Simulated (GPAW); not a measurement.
# MgSe (F-43m): the Se K absorption edge, part 2 of 3

Aim: the near-edge shape at the Se K edge of MgSe (F-43m), and what the core hole does to it.

GPAW 26.7.0; X-ray absorption from dipole matrix elements to empty bands, plane-wave PAW LDA.

So far. Step 2 (Ground state of the crystal): The mesh shows a gap of 2.41 eV, so the hole is first treated in a charged cell, without the excited electron. Step 3 (Spectrum without a core hole, Se atom 1): Main maxima below 30 eV (height): 5.8 eV (1.57), 14.2 eV (1.21), 18.4 eV (1.19) and 23.6 eV (1.17). A K edge sees empty p states on the absorber.

## 5. Spectrum with FCH, Se atom 1

The holes are 5.9 Å apart. In GPAW the data set carries the hole's charge, so charge=0 means a charged cell and charge=-1 a neutral one. The excited electron is left out and a uniform background balances the charge. After the field has converged, empty bands are computed with the density fixed and the dipole matrix elements are summed.

xas.py

```python
import numpy as np
from ase import Atoms
from ase.parallel import parprint, paropen
from gpaw import GPAW, PW, FermiDirac, Mixer, MixerDif, setup_paths
from gpaw.test import gen
setup_paths.insert(0, '.')
gen('Se', name='fch1s', xcname='LDA', corehole=(1, 0, 1), write_xml=True)
from gpaw.mpi import world
world.barrier()

atoms = Atoms('Se4Mg4',
    cell=[[0, 0, 5.93785539],
     [5.93785539, 0, 0],
     [0, 5.93785539, 0]],
    scaled_positions=[[0.75, 0.75, 0.75],
     [0.75, 0.25, 0.25],
     [0.25, 0.25, 0.75],
     [0.25, 0.75, 0.25],
     [0, 0, 0],
     [0, 0.5, 0.5],
     [0.5, 0.5, 0],
     [0.5, 0, 0.5]],
    pbc=True)
atoms.calc = calc = GPAW(legacy_gpaw=True, mode=PW(430, force_complex_dtype=True), xc='LDA', setups={0: 'fch1s'},
    kpts={'size': (3, 3, 3), 'gamma': True}, occupations=FermiDirac(0.02),
    charge=0, mixer=Mixer(0.1, 5, 50), maxiter=150,
    convergence={'density': 0.0001, 'eigenstates': 1e-6}, txt='scf.txt')
energy = atoms.get_potential_energy() + calc.get_reference_energy()
ef = calc.get_fermi_level()
out = dict(energy=energy, fermi=ef, forces=atoms.get_forces().tolist())
parprint(f'all-electron energy {energy:.4f} eV, Fermi level {ef:.4f} eV')
ev = np.array([[calc.get_eigenvalues(k, s) for k in range(len(calc.get_ibz_k_points()))] for s in range(calc.get_number_of_spins())])
out['homo'], out['lumo'], out['counts'] = ev[ev < ef].max(), ev[ev > ef].min(), sorted(set((ev < ef).sum((0, 2)).tolist()))
out['filled'] = (ev[:, 0] < ef).sum(1).tolist()

from ase.units import Ha
from gpaw.xas import dipole_matrix_elements
nb = int(calc.get_number_of_electrons() / 2) + 127
top, nb = nb, nb + 8 + nb // 12
nscf = calc.fixed_density(kpts={'size': (3, 3, 3), 'gamma': True}, nbands=nb,
    convergence={'bands': top, 'eigenstates': 5e-3}, maxiter=60, txt='nscf.txt')
cell = atoms.cell.array
ops = [cell.T @ U.T @ np.linalg.inv(cell.T) for U in nscf.wfs.kd.symmetry.op_scc]
filled = [32]  # bands filled in the ground state, by spin
E = np.arange(-6, 34, 0.1)
fwhm = np.interp(E, [4, 25], [2.33, 3.5])
Y, X, zero, highest = 0, 0, 1e9, 1e9
for spin in range(nscf.get_number_of_spins()):
    wfs = nscf.wfs
    mine = wfs.bd.get_slice()  # this rank's bands
    A = dipole_matrix_elements(wfs.setups[0])
    eps = np.zeros((wfs.kd.nibzkpts, nb))
    d = np.zeros((3, A.shape[1], wfs.kd.nibzkpts, nb), complex)
    for kpt in wfs.kpt_u:
        if kpt.s == spin and 0 in kpt.P_ani:
            eps[kpt.k, mine] = kpt.eps_n * Ha
            d[:, :, kpt.k, mine] = (kpt.weight * wfs.nspins / 2) ** 0.5 * np.inner(A, kpt.P_ani[0])
    world.sum(eps)
    world.sum(d)
    T = np.einsum('amkn,bmkn->abkn', d, d.conj()).real
    T = sum(np.einsum('ai,ijkn,bj->abkn', R, T, R) for R in ops) / len(ops)
    empty = np.ones_like(eps, bool) & (np.arange(nb) >= filled[spin])
    zero, highest = min(zero, eps[empty].min()), min(highest, eps[:, top - 1].min())
    lines = [(eps, T, empty)] if spin == 0 else lines + [(eps, T, empty)]
for eps, T, empty in lines:
    f = np.einsum('aakn->akn', T).reshape(3, -1)
    x = eps.ravel() - zero
    w = np.interp(x, E, fwhm) / 2.35482
    g = np.exp(-0.5 * ((E[:, None] - x) / w) ** 2) / (w * (2 * np.pi) ** 0.5)
    Y = Y + (f * empty.ravel()) @ g.T
    X = X + (f * ~empty.ravel()) @ g.T
out.update(E=E.round(2).tolist(), xas=Y.tolist(), xes=X.tolist(), zero=zero, valid=highest - zero, nk=len(eps), nb=nb)
for i in range(0, len(E), 10):
    parprint(f'{E[i]:7.2f}', *(f'{v:10.3e}' for v in Y[:, i]))
import json
with paropen('out.json', 'w') as f:
    json.dump(out, f)
```

On the command line:

```console
$ OMP_NUM_THREADS=1 mpirun -n 4 gpaw python xas.py
```

Numbers of over 12 decimals in the logs are rounded to 6 here.

The log of the run:

```text
Input parameters:
  convergence: {density: 0.0001,
                eigenstates: 1e-06}
  kpts: {gamma: True,
         size: (3, 3, 3)}
  maxiter: 150
  mixer: {backend: pulay,
          beta: 0.1,
          method: separate,
          nmaxold: 5,
          weight: 50}
  mode: {ecut: 430.0,
         force_complex_dtype: True,
         name: pw}
  occupations: {fixmagmom: False,
                name: fermi-dirac,
                width: 0.02}
  setups: {0: fch1s}

Initialize ...

[... PAW data sets ...]

Reference energy: -273096.432078  # eV

Spin-paired calculation

[... convergence settings ...]
Symmetries present (total): 6
  [... symmetry matrices ...]

27 k-points: 3 x 3 x 3 Monkhorst-Pack grid
6 k-points in the irreducible part of the Brillouin zone
       k-points in crystal coordinates                weights
   0:     0.00000000    0.00000000    0.00000000          1/27
   1:     0.33333333    0.00000000   -0.33333333          6/27
   2:     0.33333333    0.00000000    0.00000000          6/27
   3:     0.33333333    0.33333333   -0.33333333          6/27
   4:     0.33333333    0.33333333    0.00000000          6/27
   5:     0.33333333    0.33333333    0.33333333          2/27

Wave functions: Plane wave expansion
  Cutoff energy: 430.000 eV
  Number of coefficients (min, max): 4169, 4254
  Pulay-stress correction: 0.000000 eV/Ang^3 (de/decut=0.000000)
  Using FFTW library
  Wavefunction extrapolation:
    Improved wavefunction reuse through dual PAW basis

Occupation numbers: Fermi-Dirac:
  width: 0.0200  # eV

Eigensolver
   Davidson(niter=2)

Densities:
  Coarse grid: 30*30*30 grid
  Fine grid: 60*60*60 grid
  Total Charge: 1.000000

Density mixing:
  Method: separate
  Backend: pulay
  Linear mixing parameter: 0.1
  old densities: 5
  Width of damping distribution: 1.1
  Damping of long wavelength oscillations: 50

[... Hamiltonian set-up ...]
Number of atoms: 8
Number of atomic orbitals: 48
Number of bands in calculation: 43
Number of valence electrons: 64
Bands to converge: occupied

... initialized

Initializing position-dependent things.

Density initialized from atomic densities
Creating initial wave functions:
  43 bands from LCAO basis set

                     Se
            Se
         Mg
             Se
               Mg
                   Se
                Mg
       Mg

Atomic positions and initial magnetic moments

Positions:
   0 Se     4.453392    4.453392    4.453392    ( 0.0000,  0.0000,  0.0000)
   1 Se     1.484464    1.484464    4.453392    ( 0.0000,  0.0000,  0.0000)
   2 Se     1.484464    4.453392    1.484464    ( 0.0000,  0.0000,  0.0000)
   3 Se     4.453392    1.484464    1.484464    ( 0.0000,  0.0000,  0.0000)
   4 Mg     0.000000    0.000000    0.000000    ( 0.0000,  0.0000,  0.0000)
   5 Mg     2.968928    2.968928    0.000000    ( 0.0000,  0.0000,  0.0000)
   6 Mg     2.968928    0.000000    2.968928    ( 0.0000,  0.0000,  0.0000)
   7 Mg     0.000000    2.968928    2.968928    ( 0.0000,  0.0000,  0.0000)

Unit cell:
           periodic     x           y           z      points  spacing
  1. axis:    yes    0.000000    0.000000    5.937855    30     0.1979
  2. axis:    yes    5.937855    0.000000    0.000000    30     0.1979
  3. axis:    yes    0.000000    5.937855    0.000000    30     0.1979

  Lengths:   5.937855   5.937855   5.937855
  Angles:   90.000000  90.000000  90.000000

Effective grid spacing dv^(1/3) = 0.1979

iter:   1   -49.594897
iter:   2   -49.092206   -1.05  -1.16
iter:   3   -48.066082   -1.14  -1.22
iter:   4   -48.046305   -2.06  -1.54
iter:   5   -48.029123   -2.43  -1.67
iter:   6   -48.029429c  -2.88  -2.51
iter:   7   -48.024826c  -3.85  -2.51
iter:   8   -48.024546c  -4.42  -3.00
iter:   9   -48.024517c  -4.82  -3.32
iter:  10   -48.024465c  -5.16  -3.37
iter:  11   -48.024462c  -5.98  -3.87
iter:  12   -48.024455c  -6.11c -3.92
iter:  13   -48.024453c  -6.63c -4.07c

Converged after 13 iterations.

Dipole moment: (0.515955, 0.515955, 0.515955) |e|*Ang

Energy contributions relative to reference atoms: (reference = -273096.432078)

Kinetic:        +27.362275
Potential:      -39.181544
External:        +0.000000
XC:             -35.705636
Entropy (-ST):   -0.000000
Local:           -0.499547
SIC:             +0.000000
--------------------------
Free energy:    -48.024453
Extrapolated:   -48.024453

Showing only first 2 kpts
 Kpt  Band  Eigenvalues  Occupancy
  0    30      1.87103    2.00000
  0    31      1.87103    2.00000
  0    32      3.96972    0.00000
  0    33      5.08129    0.00000

  1    30      1.35474    2.00000
  1    31      1.81935    2.00000
  1    32      6.00099    0.00000
[...]
Fermi level: 2.65079

Gap: 2.099 eV
Transition (v -> c):
  (s=0, k=0, n=31, [0.00, 0.00, 0.00]) -> (s=0, k=0, n=32, [0.00, 0.00, 0.00])
No difference between direct/indirect transitions

Forces in eV/Ang:
  0 Se    0.00008    0.00008    0.00008
  1 Se   -0.00003   -0.00003    0.00012
  2 Se   -0.00003    0.00012   -0.00003
  3 Se    0.00012   -0.00003   -0.00003
  4 Mg    0.59067    0.59067    0.59067
  5 Mg   -0.59066   -0.59066    0.59066
  6 Mg   -0.59066    0.59066   -0.59066
  7 Mg    0.59066   -0.59066   -0.59066
Scalar-relativistic atomic LDA calculation for Se (Selenium, Z=34)
Core hole in 1s state (1s occupation: 1.0)
600 radial gridpoints.
|------------------------------------------------|
|------------------------------------------------|
[... the atom generator's iteration count ...]

Energy contributions:
-------------------------
Kinetic:    +1992.176532
XC:           -74.936171
Potential:  -3877.301897
-------------------------
Total:      -1960.061536

state      eigenvalue         ekin         rmax
-----------------------------------------------
1s^1.0 :  -473.814066   594.491378        0.029
2s^2.0 :   -62.777713   119.273514        0.162
2p^6.0 :   -56.419235   117.661311        0.128
3s^2.0 :    -8.945456    28.579454        0.490
3p^6.0 :    -6.765340    26.386029        0.482
3d^10.0:    -2.900021    21.587394        0.429
4s^2.0 :    -1.105925     4.504829        1.414
4p^4.0 :    -0.649487     3.202895        1.619
-----------------------------------------------
(units: Bohr and Hartree)

Generating PAW setup
Kinetic energy of the core from tauc = 1992.701230
Cutoffs:
rc(s)=1.600
rc(p)=1.900
rc(d)=1.600
rc(vbar)=1.440
rc(comp)=1.600
rc(nct)=1.900

Kinetic energy of the core states: 1970.355293
Charge: 1.0
Core electrons: 27.0
Valence electrons: 6.0
Pseudo-core charge: 0.688517
Shape function alpha=3.906
Pseudo-electron charge 7.123653
state    eigenvalue         norm
--------------------------------
4s(2) :    -1.105925     1.147115
*s    :    -0.105925
4p(4) :    -0.649487     1.035227
*p    :     0.350513
*d    :     0.000000
--------------------------------

Diagonalizing with gridspacing h=0.050

state   all-electron     PAW
-------------------------------
4s:      -1.105925    -1.106630
4p:      -0.649487    -0.650084
*d:                   -0.134651
*f:                   -0.017877
-------------------------------
all-electron energy -273144.4565 eV, Fermi level 2.6508 eV
[...]
31.00  6.314e-08  6.314e-08  6.314e-08
  32.00  6.503e-08  6.503e-08  6.503e-08
  33.00  6.812e-08  6.812e-08  6.812e-08
```

Elapsed: 20 s, on 4 MPI ranks of Intel Xeon 6975P-C (Granite Rapids), shared host; peak memory 0.26 GiB; 81 s of CPU time.

The Se K spectrum, Se atom 1, full core hole (charged cell) (energy from the lowest empty level; intensity scaled to a mean of 1 over the first 20 eV):

```tsv
E (eV)	intensity
-2.0	0.00
-0.5	0.02
1.0	0.27
2.5	0.88
4.0	1.39
5.5	1.65
7.0	1.18
8.5	0.77
10.0	0.73
11.5	0.85
13.0	1.09
14.5	1.13
16.0	1.00
17.5	1.13
19.0	1.03
20.5	0.88
22.0	1.05
23.5	1.02
25.0	0.78
26.5	0.65
28.0	0.64
29.5	0.67
31.0	0.68
```

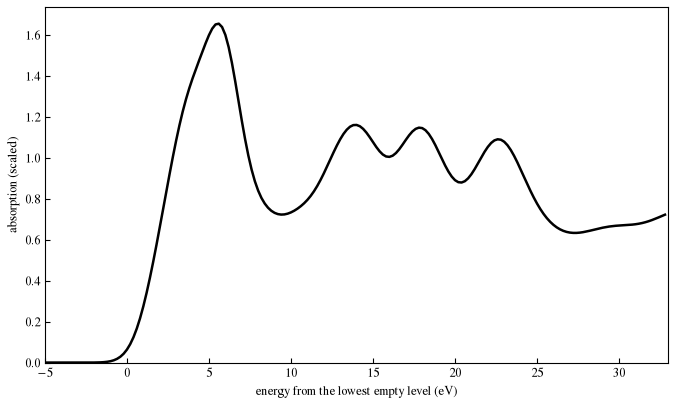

The Se K edge, Se atom 1, full core hole (charged cell): main maxima at 5.6, 14.0 and 17.8 eV.

Main maxima below 30 eV (height): 5.6 eV (1.65), 14.0 eV (1.16), 17.8 eV (1.15) and 22.6 eV (1.09). 

## 6. Excitation energy, Se atom 1

With the excited electron kept in the cell the system stays neutral, and the energy difference is an excitation energy by itself. In a small cell that electron takes up a good share of the lowest empty band, or all of one, which shifts the value from the true onset.

Changed against the first core-hole run: core hole to XCH, with the smearing that suits a partly filled band.

scf.py

```python
import numpy as np
from ase import Atoms
from ase.parallel import parprint, paropen
from gpaw import GPAW, PW, FermiDirac, Mixer, MixerDif, setup_paths
from gpaw.test import gen
setup_paths.insert(0, '.')
gen('Se', name='fch1s', xcname='LDA', corehole=(1, 0, 1), write_xml=True)
from gpaw.mpi import world
world.barrier()

atoms = Atoms('Se4Mg4',
    cell=[[0, 0, 5.93785539],
     [5.93785539, 0, 0],
     [0, 5.93785539, 0]],
    scaled_positions=[[0.75, 0.75, 0.75],
     [0.75, 0.25, 0.25],
     [0.25, 0.25, 0.75],
     [0.25, 0.75, 0.25],
     [0, 0, 0],
     [0, 0.5, 0.5],
     [0.5, 0.5, 0],
     [0.5, 0, 0.5]],
    pbc=True)
atoms.calc = calc = GPAW(legacy_gpaw=True, mode=PW(430, force_complex_dtype=True), xc='LDA', setups={0: 'fch1s'},
    kpts={'size': (3, 3, 3), 'gamma': True}, occupations=FermiDirac(0.04),
    charge=-1, mixer=Mixer(0.1, 5, 50), maxiter=150,
    convergence={'density': 0.0001, 'eigenstates': 1e-6}, txt='scf.txt')
energy = atoms.get_potential_energy() + calc.get_reference_energy()
ef = calc.get_fermi_level()
out = dict(energy=energy, fermi=ef, forces=atoms.get_forces().tolist())
parprint(f'all-electron energy {energy:.4f} eV, Fermi level {ef:.4f} eV')
ev = np.array([[calc.get_eigenvalues(k, s) for k in range(len(calc.get_ibz_k_points()))] for s in range(calc.get_number_of_spins())])
out['homo'], out['lumo'], out['counts'] = ev[ev < ef].max(), ev[ev > ef].min(), sorted(set((ev < ef).sum((0, 2)).tolist()))
out['filled'] = (ev[:, 0] < ef).sum(1).tolist()
import json
with paropen('out.json', 'w') as f:
    json.dump(out, f)
```

On the command line:

```console
$ OMP_NUM_THREADS=1 mpirun -n 4 gpaw python scf.py
```

The log of the run:

```text
Input parameters:
  charge: -1
  convergence: {density: 0.0001,
                eigenstates: 1e-06}
  kpts: {gamma: True,
         size: (3, 3, 3)}
  maxiter: 150
  mixer: {backend: pulay,
          beta: 0.1,
          method: separate,
          nmaxold: 5,
          weight: 50}
  mode: {ecut: 430.0,
         force_complex_dtype: True,
         name: pw}
  occupations: {fixmagmom: False,
[...]
4s(2) :    -1.105925     1.147115
*s    :    -0.105925
4p(4) :    -0.649487     1.035227
*p    :     0.350513
*d    :     0.000000
--------------------------------

Diagonalizing with gridspacing h=0.050

state   all-electron     PAW
-------------------------------
4s:      -1.105925    -1.106630
4p:      -0.649487    -0.650084
*d:                   -0.134651
*f:                   -0.017877
-------------------------------
all-electron energy -273139.2217 eV, Fermi level 5.5429 eV
[key lines of the parts left out:]
Converged after 14 iterations.
Dipole moment: (0.359474, 0.359474, 0.359474) |e|*Ang
Free energy:    -42.801130
Fermi level: 5.54289
```

Wall time 9.1 s (4 MPI ranks); peak memory 0.21 GiB.

## 7. Reference energy of the cell

The cell and mesh change for the next run, so it gets a reference energy of its own.

scf.py

```python
import numpy as np
from ase import Atoms
from ase.parallel import parprint, paropen
from gpaw import GPAW, PW, FermiDirac, Mixer, MixerDif, setup_paths
from gpaw.test import gen
setup_paths.insert(0, '.')
gen('Se', name='nch1s', xcname='LDA', corehole=(1, 0, 0), write_xml=True)
from gpaw.mpi import world
world.barrier()

atoms = Atoms('SeMg',
    cell=[[0, 2.96892769, 2.96892769],
     [2.96892769, 0, 2.96892769],
     [2.96892769, 2.96892769, 0]],
    scaled_positions=[[0.75, 0.75, 0.75],
     [0, 0, 0]],
    pbc=True)
atoms.calc = calc = GPAW(legacy_gpaw=True, mode=PW(430, force_complex_dtype=True), xc='LDA', setups={0: 'nch1s'},
    kpts={'size': (5, 5, 5), 'gamma': True}, occupations=FermiDirac(0.02),
    charge=0, mixer=Mixer(0.1, 5, 50), maxiter=150,
    convergence={'density': 0.0001, 'eigenstates': 1e-6}, txt='scf.txt')
energy = atoms.get_potential_energy() + calc.get_reference_energy()
ef = calc.get_fermi_level()
out = dict(energy=energy, fermi=ef, forces=atoms.get_forces().tolist())
parprint(f'all-electron energy {energy:.4f} eV, Fermi level {ef:.4f} eV')
ev = np.array([[calc.get_eigenvalues(k, s) for k in range(len(calc.get_ibz_k_points()))] for s in range(calc.get_number_of_spins())])
out['homo'], out['lumo'], out['counts'] = ev[ev < ef].max(), ev[ev > ef].min(), sorted(set((ev < ef).sum((0, 2)).tolist()))
out['filled'] = (ev[:, 0] < ef).sum(1).tolist()
import json
with paropen('out.json', 'w') as f:
    json.dump(out, f)
```

The log of the run:

```text
Input parameters:
  convergence: {density: 0.0001,
                eigenstates: 1e-06}
  kpts: {gamma: True,
         size: (5, 5, 5)}
  maxiter: 150
  mixer: {backend: pulay,
          beta: 0.1,
          method: separate,
          nmaxold: 5,
          weight: 50}
  mode: {ecut: 430.0,
         force_complex_dtype: True,
         name: pw}
  occupations: {fixmagmom: False,
                name: fermi-dirac,
[...]
--------------------------------
4s(2) :    -0.642093     1.095786
*s    :     0.357907
4p(4) :    -0.244602     1.027373
*p    :     0.755398
*d    :     0.000000
--------------------------------

Diagonalizing with gridspacing h=0.050

state   all-electron     PAW
-------------------------------
4s:      -0.642093    -0.642657
4p:      -0.244602    -0.244988
*d:                    0.040490
*f:                    0.073581
-------------------------------
all-electron energy -71452.8855 eV, Fermi level 2.4795 eV
[key lines of the parts left out:]
Converged after 12 iterations.
Dipole moment: (3.161549, 3.161549, 3.161549) |e|*Ang
Free energy:     -8.481822
Fermi level: 2.47954
```

It took 3.6 s on 4 MPI ranks; peak memory 0.16 GiB; 13 s of CPU time.

(Part 2 of 3 ends here.)

[Banner, clock and machine lines of the logs are left out without a mark of their own.]

[Logs are printed without paths, hosts, clocks, repeated set-up lines and the standing remarks that a program may print on its own settings, such as how far it seeks lower states.]

[Hosts, paths, dates, database ids (printed as entryN), source tags and the programs' standing remarks are cut or masked in the printed files.]

[Lists of maxima count a maximum above −3 eV only where it reaches 4 % of the highest in the window and stands out from its surroundings by 2 % of it (1.5 % where it reaches 55 %); shoulders and weaker maxima are passed over, and of the rest the first, up to two pre-edge ones and the few strongest are named.]
